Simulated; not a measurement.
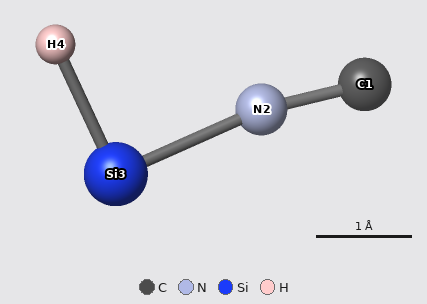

Figure 1. The input geometry (ball-and-stick view, seen at a tilt; atoms are numbered from 1 in the order of the input).

Single-point calculation, with input and output: CHNSi

- system: CHNSi
- method: RKS wB97M-V/def2-TZVPP

The geometry is a minimum found at another level. The geometry comes from this level: PBE0-D4/def2-TZVP.

Input:
```yaml
crystal:
  periodic: [false, false, false]
  atoms:
    - {symbol: C, position_ang: [1.142201, -0.681454, 1.282864]}
    - {symbol: N, position_ang: [0.309744, -0.298228, 0.542763]}
    - {symbol: Si, position_ang: [-1.124387, 0.146488, -0.361723]}
    - {symbol: H, position_ang: [-0.327558, 0.833205, -1.463904]}
basis:
  gaussian: {orbitals: def2-TZVPP}
hamiltonian: {xc: {name: wB97M-V}}
```

Hardware: 2 threads of Intel Xeon, 15 GiB of memory available, shared host.

Launch command:
```bash
dft run in.yaml --threads 2 --pin off --events-out ev --progress --plain --max-ram 4352MiB
```

Log:
```
Functional definition: wB97M-V
  name "wB97M-V"
  cite "Mardirossian & Head-Gordon, J. Chem. Phys. 144, 214110 (2016) doi:10.1063/1.4952647"
  cite "Becke, J. Chem. Phys. 107, 8554 (1997) doi:10.1063/1.475007"
  cite "Vydrov & Van Voorhis, J. Chem. Phys. 133, 244103 (2010) doi:10.1063/1.3521275"
  # Of w^i u^j: cxij and so on, Table III.
  parameter omega = 0.3/bohr
  parameter cx = 0.15
  parameter cx01 = 1.007
  parameter cx10 = 0.259
  parameter css00 = 0.443
  parameter css04 = -1.437
  parameter css10 = -4.535
  parameter css20 = -3.390
  parameter css43 = 4.278
  parameter cos00 = 1.000
  parameter cos10 = 1.358
  parameter cos20 = 2.924
  parameter cos21 = -8.812
  parameter cos60 = -1.390
  parameter cos61 = 9.142
  parameter b = 6.0
  parameter c = 0.01
  gx(w, u) = 1 - cx + cx01*u + cx10*w
  gss(w, u) = css00 + css04*u^4 + css10*w + css20*w^2 + css43*w^4*u^3
  gos(w, u) = cos00 + cos10*w + (cos20 + cos21*u)*w^2 + (cos60 + cos61*u)*w^6
  exchange = spin_sum(e_x_unif_sr(omega)*gx(b97_w, b97_u_x)) + cx*exact_x_sr(omega) + exact_x_lr(omega)
  correlation = spin_sum(e_c_pw_mod_same_spin*gss(b97_w, b97_u_same))
      + integral(e_c_pw_mod_opposite_spin*gos(b97_w_opposite, b97_u_opposite)) + vv10(b, c)
685 factors; their error is unknown
142 factors; integrals over basis functions are off by at most 1.8e-5 eV
mean field evaluation 1: about -10415.6140 eV, gradient 3.9e1 eV
mean field evaluation 2: about -10415.7564 eV, gradient 3.8e1 eV
mean field evaluation 4: about -10418.5421 eV, gradient 1.8e0 eV
mean field evaluation 8: about -10418.5543 eV, gradient 6.0e-2 eV
mean field evaluation 16: about -10418.5617 eV, gradient 3.9e-5 eV
mean field -10418.56173403 eV, -382.8750817709 hartree, gradient 3.9e-5 eV, S^2 0.000000; 0 other end points of the search recorded, 0 dependent functions left out
reference -10418.56177343 eV, -382.8750832187 hartree; 14, 14 occupied and 104, 104 virtual orbitals, 685 factors
Total energy: -10418.56177343 eV, -382.8750832187 hartree
```

Summary:

| quantity | value |
| --- | --- |
| outcome | converged |
| total energy | −10418.5618 eV |
| SCF solution under orbital rotations | stable |
| wall time | 2 s (CPU time 3.7 s) |
| peak memory | 0.23 GiB |
